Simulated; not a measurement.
# AcCl3 (P6_3/m): the host for defect calculations, part 3 of 3

Aim: the runs on the perfect crystal AcCl3 (P6_3/m) that a defect calculation needs first.

Plane-wave PAW DFT, r2SCAN; relaxation of the host's cell and atoms (the session's first sound run).

So far: Starting point; Host cell relaxation; Primitive cell on a dense mesh; Self-consistent run; Defect free supercell relaxed from its symmetric sites.

### 6. Defect free supercell relaxed from displaced atoms

This step: plane-wave PAW DFT, r2SCAN; relaxation of the defect-free supercell from random displacements, a test of the host's stability.

File pristine.rattled/input.yaml:

```yaml
crystal:
  lattice:
    - [11.5605382432, 6.6744799245, 0.0]
    - [-11.5605382933, 6.6744798378, 0.0]
    - [0.0, 0.0, 9.1379544663]
  atoms:
    - { symbol: Ac, position: [0.0, 0.3333333333, 0.375] }
    - { symbol: Ac, position: [0.3333333333, 0.0, 0.375] }
    - { symbol: Ac, position: [0.6666666667, 0.6666666666, 0.375] }
    - { symbol: Ac, position: [0.0, 0.6666666667, 0.125] }
    - { symbol: Ac, position: [0.3333333333, 0.3333333334, 0.125] }
    - { symbol: Ac, position: [0.6666666667, 0.0, 0.125] }
    - { symbol: Cl, position: [0.1020108737, 0.5942001244, 0.375] }
    - { symbol: Cl, position: [0.4353442071, 0.260866791, 0.375] }
    - { symbol: Cl, position: [0.7686775404, 0.9275334577, 0.375] }
    - { symbol: Cl, position: [0.1744774161, 0.4353442071, 0.125] }
    - { symbol: Cl, position: [0.5078107495, 0.1020108737, 0.125] }
    - { symbol: Cl, position: [0.8411440828, 0.7686775404, 0.125] }
    - { symbol: Cl, position: [0.2313224596, 0.0724665423, 0.125] }
    - { symbol: Cl, position: [0.5646557929, 0.739133209, 0.125] }
    - { symbol: Cl, position: [0.8979891263, 0.4057998756, 0.125] }
    - { symbol: Cl, position: [0.1588559172, 0.2313224596, 0.375] }
    - { symbol: Cl, position: [0.4921892505, 0.8979891263, 0.375] }
    - { symbol: Cl, position: [0.8255225839, 0.5646557929, 0.375] }
    - { symbol: Cl, position: [0.0724665423, 0.8411440828, 0.375] }
    - { symbol: Cl, position: [0.4057998756, 0.5078107495, 0.375] }
    - { symbol: Cl, position: [0.739133209, 0.1744774161, 0.375] }
    - { symbol: Cl, position: [0.260866791, 0.8255225839, 0.125] }
    - { symbol: Cl, position: [0.5942001244, 0.4921892505, 0.125] }
    - { symbol: Cl, position: [0.9275334577, 0.1588559172, 0.125] }
    - { symbol: Ac, position: [0.0, 0.3333333333, 0.875] }
    - { symbol: Ac, position: [0.3333333333, 0.0, 0.875] }
    - { symbol: Ac, position: [0.6666666667, 0.6666666666, 0.875] }
    - { symbol: Ac, position: [0.0, 0.6666666667, 0.625] }
    - { symbol: Ac, position: [0.3333333333, 0.3333333334, 0.625] }
    - { symbol: Ac, position: [0.6666666667, 0.0, 0.625] }
    - { symbol: Cl, position: [0.1020108737, 0.5942001244, 0.875] }
    - { symbol: Cl, position: [0.4353442071, 0.260866791, 0.875] }
    - { symbol: Cl, position: [0.7686775404, 0.9275334577, 0.875] }
    - { symbol: Cl, position: [0.1744774161, 0.4353442071, 0.625] }
    - { symbol: Cl, position: [0.5078107495, 0.1020108737, 0.625] }
    - { symbol: Cl, position: [0.8411440828, 0.7686775404, 0.625] }
    - { symbol: Cl, position: [0.2313224596, 0.0724665423, 0.625] }
    - { symbol: Cl, position: [0.5646557929, 0.739133209, 0.625] }
    - { symbol: Cl, position: [0.8979891263, 0.4057998756, 0.625] }
    - { symbol: Cl, position: [0.1588559172, 0.2313224596, 0.875] }
    - { symbol: Cl, position: [0.4921892505, 0.8979891263, 0.875] }
    - { symbol: Cl, position: [0.8255225839, 0.5646557929, 0.875] }
    - { symbol: Cl, position: [0.0724665423, 0.8411440828, 0.875] }
    - { symbol: Cl, position: [0.4057998756, 0.5078107495, 0.875] }
    - { symbol: Cl, position: [0.739133209, 0.1744774161, 0.875] }
    - { symbol: Cl, position: [0.260866791, 0.8255225839, 0.625] }
    - { symbol: Cl, position: [0.5942001244, 0.4921892505, 0.625] }
    - { symbol: Cl, position: [0.9275334577, 0.1588559172, 0.625] }
basis:
  ecutwfc: 500
  xc_grid: 2
hamiltonian:
  xc: r2scan
kpoints:
  mp_grid: { grid: [1, 1, 1], shift: [0.25, 0.25, 0.25] }
scf:
  occupations: { method: fermi_dirac, width: 0.01 }
  max_iter: 80
output:
  forces: true
relax:
  f_tol: 0.01
  max_steps: 120
  random_displacement: { amplitude: 0.08, seed: 9813 }
checkpoint:
  write: "../pristine.rattled.run"
  compress: false
  write_wavefunctions: false
  write_every: 100000
```

Launch:

```bash
$ dft run input.yaml --threads 4 --pin off --max-ram 7536MiB --backend cpu --events-out ev --progress --plain --runs-dir out
```

Numbers of over 12 decimals in the logs are rounded to 6 here.

The log of the run:

```text
[...]
Crystal: 48 atoms, lattice volume = 1410.180 Å³
Basis set: ecut = 500 eV, 35895 PW (Γ), exchange–correlation on 240×240×150 points (8 copies of the dense FFT grid, shifted against one another)
Bands: 303, of which v1, the nominal top of the filled ones, is band 252 counted from 1 (251 counted from 0)
Symmetry: 1 space group operations
k-points: 1
[...]
SCF iter   1: F=—  HF=-231692.915654 eV  |F-HF|=—  |Δ(HF+E_count)|=         —  Δρ=5.76e-2  dr2=1.20e2  dr2_τ=1.37e0  ethr=3.10e-3  ⟨swp⟩=19.0  Hψ=2498  notcnv=0
[...]
SCF iter   9: F=-231657.195722 eV  HF=-231657.195722 eV  |F-HF|=6.90e-8  |Δ(HF+E_count)|=   6.09e-6  Δρ=4.46e-6  dr2=4.42e-7  dr2_τ=1.73e-8  ethr=4.96e-10  ⟨swp⟩=4.0  Hψ=980  notcnv=0
SCF 1 converged in 9 iterations: F = -231657.195722 eV  dr2 = 4.42e-7
[...]
relax step   1: F+E_penalty+E_count = -231657.19572212 eV  Δ(F+E_penalty+E_count) = +0.000e0 eV  max|allowed force component| = 8.730e-1 eV/Å  Δτ_max = 0.0000 Å  (9 SCF iters, dr2 threshold 2.50e-6 eV, accepted)
[...]
relax step   2: F+E_penalty+E_count = -231657.44476744 eV  Δ(F+E_penalty+E_count) = -2.490e-1 eV  max|allowed force component| = 1.181e0 eV/Å  Δτ_max = 0.1885 Å  (7 SCF iters, dr2 threshold 4.76e-5 eV, accepted)
relax step   3: F+E_penalty+E_count = -231657.93490492 eV  Δ(F+E_penalty+E_count) = -4.901e-1 eV  max|allowed force component| = 2.570e-2 eV/Å  Δτ_max = 0.1112 Å  (6 SCF iters, dr2 threshold 8.72e-5 eV, accepted)
relax step   4: F+E_penalty+E_count = -231657.93490552 eV  Δ(F+E_penalty+E_count) = -6.022e-7 eV  max|allowed force component| = 2.564e-2 eV/Å  Δτ_max = 0.0000 Å  (3 SCF iters, accepted)
SCF iter   1: F=—  HF=-231657.933375 eV  |F-HF|=—  |Δ(HF+E_count)|=         —  Δρ=3.44e-4  dr2=1.98e-3  dr2_τ=1.65e-2  ethr=1.16e-5  ⟨swp⟩=4.0  Hψ=441  notcnv=0  defer=34
[...]
SCF iter   5: F=-231657.935800 eV  HF=-231657.935800 eV  |F-HF|=6.48e-8  |Δ(HF+E_count)|=   5.72e-7  Δρ=2.55e-6  dr2=9.44e-8  dr2_τ=4.86e-9  ethr=1.98e-11  ⟨swp⟩=4.0  Hψ=1251  notcnv=0
SCF 5 converged in 5 iterations: F = -231657.935800 eV  dr2 = 9.44e-8
relax step   5: F+E_penalty+E_count = -231657.93580050 eV  Δ(F+E_penalty+E_count) = -8.950e-4 eV  max|allowed force component| = 1.729e-3 eV/Å  Δτ_max = 0.0079 Å  (5 SCF iters, accepted)
[...]
SCF iter   2: F=-231657.935801 eV  HF=-231657.935800 eV  |F-HF|=3.45e-8  |Δ(HF+E_count)|=   4.20e-8  Δρ=1.56e-6  dr2=3.96e-8  dr2_τ=1.18e-9  ethr=1.87e-11  ⟨swp⟩=3.0  Hψ=751  notcnv=0
SCF 6 converged in 2 iterations: F = -231657.935801 eV  dr2 = 3.96e-8
SCF converged after 2 iterations
Free energy (F): -231657.935801 eV
[...]
Internal energy: -231657.935801 eV  (E = F + TS)
E sigma→0 (E₀):  -231657.935801 eV
Fermi energy:    7.025933 eV
[...]
--- Forces (eV/Å), atoms counted from 1 ---
  atom   1  Ac    -0.00120775     0.00151175     0.00033634
  atom   2  Ac     0.00025326    -0.00053733     0.00009298
  atom   3  Ac    -0.00044163    -0.00145343     0.00006392
  atom   4  Ac    -0.00044118    -0.00024545    -0.00028436
  atom   5  Ac     0.00063849    -0.00013586    -0.00027022
  atom   6  Ac    -0.00037963     0.00172450     0.00003808
  atom   7  Cl     0.00083314     0.00059143    -0.00002420
  atom   8  Cl     0.00063668     0.00058633     0.00011115
  atom   9  Cl    -0.00021169    -0.00073668    -0.00029298
  atom  10  Cl     0.00098905    -0.00007637    -0.00036305
  atom  11  Cl    -0.00016505    -0.00021178    -0.00037834
  atom  12  Cl    -0.00033066    -0.00043531     0.00041545
  atom  13  Cl     0.00082807     0.00004166    -0.00064188
  atom  14  Cl    -0.00010359     0.00034397    -0.00005855
  atom  15  Cl     0.00038114    -0.00100201     0.00006954
  atom  16  Cl    -0.00026562    -0.00000939     0.00013322
  atom  17  Cl    -0.00031104    -0.00026284    -0.00012790
  atom  18  Cl    -0.00030599    -0.00074579     0.00014775
  atom  19  Cl    -0.00076999    -0.00054809    -0.00025564
  atom  20  Cl     0.00109373    -0.00068565    -0.00070073
  atom  21  Cl     0.00111744     0.00072714     0.00065035
  atom  22  Cl    -0.00025088     0.00008772    -0.00004718
  atom  23  Cl    -0.00078866     0.00030759    -0.00002099
  atom  24  Cl     0.00005706     0.00011061    -0.00009304
  atom  25  Ac     0.00018469     0.00085703    -0.00008263
  atom  26  Ac     0.00140922    -0.00132889     0.00015820
  atom  27  Ac     0.00023464    -0.00153362     0.00045828
  atom  28  Ac    -0.00031578     0.00143238    -0.00043028
  atom  29  Ac    -0.00045799    -0.00023917    -0.00002064
  atom  30  Ac    -0.00040972     0.00106831    -0.00015402
  atom  31  Cl    -0.00060281     0.00023460     0.00007377
  atom  32  Cl     0.00152818     0.00033742     0.00007496
  atom  33  Cl    -0.00090813    -0.00062857     0.00048293
  atom  34  Cl     0.00081719    -0.00000078     0.00035330
  atom  35  Cl     0.00026522    -0.00025980     0.00013212
  atom  36  Cl     0.00027649    -0.00062686     0.00007406
  atom  37  Cl    -0.00000276     0.00038453     0.00040815
  atom  38  Cl     0.00007985     0.00000990    -0.00026888
  atom  39  Cl    -0.00061721    -0.00070634     0.00015647
  atom  40  Cl    -0.00007195     0.00060754    -0.00021860
  atom  41  Cl    -0.00070189     0.00109237     0.00052869
  atom  42  Cl    -0.00054278    -0.00015443    -0.00047034
  atom  43  Cl    -0.00098121     0.00034299     0.00011294
  atom  44  Cl     0.00044426     0.00024434     0.00060550
  atom  45  Cl     0.00005681    -0.00090158    -0.00052128
  atom  46  Cl    -0.00123584    -0.00011145     0.00013131
  atom  47  Cl     0.00050183     0.00088382     0.00014714
  atom  48  Cl    -0.00002607    -0.00023944    -0.00022556
  max |Σ_I F_I| component: 2.89e-4 eV/Å
--- Relaxed structure (5 steps of the walk, 5 accepted, 0 SCFs on fresh bases) ---
  F+E_penalty+E_count = -231657.93580050 eV   max|allowed force component| = 1.729e-3 eV/Å
  atoms:
    - { symbol: Ac, position: [-0.000666, 0.333009, 0.374398] }
    - { symbol: Ac, position: [0.332755, -0.000217, 0.374414] }
    - { symbol: Ac, position: [0.666135, 0.666446, 0.374402] }
    - { symbol: Ac, position: [-0.000521, 0.666439, 0.124428] }
    - { symbol: Ac, position: [0.332741, 0.333165, 0.124432] }
    - { symbol: Ac, position: [0.666038, -0.000300, 0.124402] }
    - { symbol: Cl, position: [0.101382, 0.593894, 0.374434] }
    - { symbol: Cl, position: [0.434705, 0.260631, 0.374418] }
    - { symbol: Cl, position: [0.768104, 0.927288, 0.374422] }
    - { symbol: Cl, position: [0.173855, 0.435097, 0.124434] }
    - { symbol: Cl, position: [0.507238, 0.101764, 0.124397] }
    - { symbol: Cl, position: [0.840625, 0.768440, 0.124380] }
    - { symbol: Cl, position: [0.230745, 0.072283, 0.124429] }
    - { symbol: Cl, position: [0.564101, 0.738892, 0.124396] }
    - { symbol: Cl, position: [0.897411, 0.405592, 0.124401] }
    - { symbol: Cl, position: [0.158245, 0.231101, 0.374413] }
    - { symbol: Cl, position: [0.491586, 0.897744, 0.374432] }
    - { symbol: Cl, position: [0.824968, 0.564455, 0.374419] }
    - { symbol: Cl, position: [0.071956, 0.840893, 0.374444] }
    - { symbol: Cl, position: [0.405252, 0.507646, 0.374451] }
    - { symbol: Cl, position: [0.738493, 0.174201, 0.374383] }
    - { symbol: Cl, position: [0.260295, 0.825309, 0.124404] }
    - { symbol: Cl, position: [0.593600, 0.491948, 0.124405] }
    - { symbol: Cl, position: [0.926882, 0.158578, 0.124407] }
    - { symbol: Ac, position: [-0.000637, 0.333053, 0.874417] }
    - { symbol: Ac, position: [0.332748, -0.000193, 0.874404] }
    - { symbol: Ac, position: [0.666121, 0.666436, 0.874391] }
    - { symbol: Ac, position: [-0.000553, 0.666398, 0.624434] }
    - { symbol: Ac, position: [0.332735, 0.333131, 0.624412] }
    - { symbol: Ac, position: [0.666060, -0.000260, 0.624419] }
    - { symbol: Cl, position: [0.101436, 0.593905, 0.874419] }
    - { symbol: Cl, position: [0.434689, 0.260644, 0.874425] }
    - { symbol: Cl, position: [0.768110, 0.927273, 0.874403] }
    - { symbol: Cl, position: [0.173843, 0.435067, 0.624377] }
    - { symbol: Cl, position: [0.507247, 0.101796, 0.624411] }
    - { symbol: Cl, position: [0.840623, 0.768442, 0.624404] }
    - { symbol: Cl, position: [0.230734, 0.072255, 0.624392] }
    - { symbol: Cl, position: [0.564124, 0.738924, 0.624405] }
    - { symbol: Cl, position: [0.897398, 0.405551, 0.624403] }
    - { symbol: Cl, position: [0.158230, 0.231100, 0.874443] }
    - { symbol: Cl, position: [0.491560, 0.897718, 0.874393] }
    - { symbol: Cl, position: [0.824959, 0.564425, 0.874441] }
    - { symbol: Cl, position: [0.071944, 0.840875, 0.874413] }
    - { symbol: Cl, position: [0.405232, 0.507613, 0.874393] }
    - { symbol: Cl, position: [0.738549, 0.174217, 0.874448] }
    - { symbol: Cl, position: [0.260305, 0.825293, 0.624409] }
    - { symbol: Cl, position: [0.593580, 0.491953, 0.624394] }
    - { symbol: Cl, position: [0.926890, 0.158585, 0.624409] }
```

The job ended after 3.7 min (4 threads of Arm Neoverse V1, shared host; peak memory 4.7 GiB; 14 min of CPU time).

Relaxation path:

```tsv
step	energy less that of the first step (eV)	largest force component (eV/Å)
1	0.0000	0.8730
2	-0.2490	1.1809
3	-0.7392	0.0257
4	-0.7392	0.0256
5	-0.7401	0.0017
```

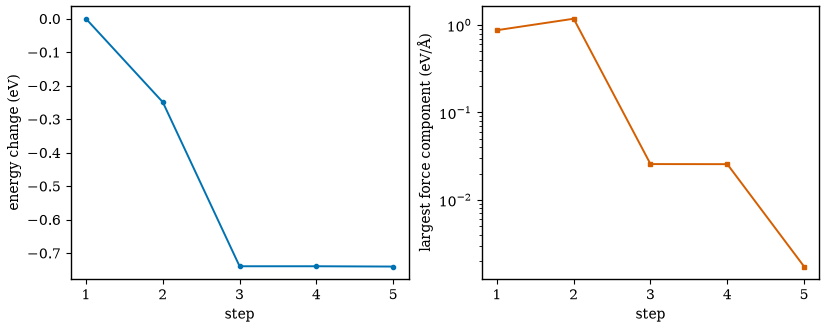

Energy and largest force along the relaxation.

The relaxation ends 15 meV an atom lower than the displaced start, with a largest force component of 0.0017 eV/Å.

### 7. Summary of results

```yaml
primitive_cell_vectors_lengths: 7.707, 7.707, 4.569 Å
supercell_relaxed_in_its_symmetry_less_the_displaced_and_relaxed_one: 0.000 eV
energy_an_atom_at_one_point_at_less_that_on_the_dense_mesh: 0.000 eV
```

**Reading.** Step 2: The cell grew by 0.3 % in volume. Step 6: The energy fell by 0.740 eV from the randomly displaced start; the atoms end within 0.005 Å of the sites as typed, once the mean shift is taken out. The displaced cell ends within 0.01 eV of the symmetric one relaxed in its symmetry, so no lower structure shows in this supercell. All at zero temperature.

[Logs are printed without paths, hosts, clocks, repeated set-up lines and the standing remarks that a program may print on its own settings, such as how far it seeks lower states.]

[Hosts, paths, dates, database ids (printed as entryN), source tags and the programs' standing remarks are cut or masked in the printed files.]

[Runs of the host that timed out are not shown.]

[For some hosts the program warned that the k-mesh of the response run may be too coarse for force constants and the static dielectric constant; such warnings are not always shown.]
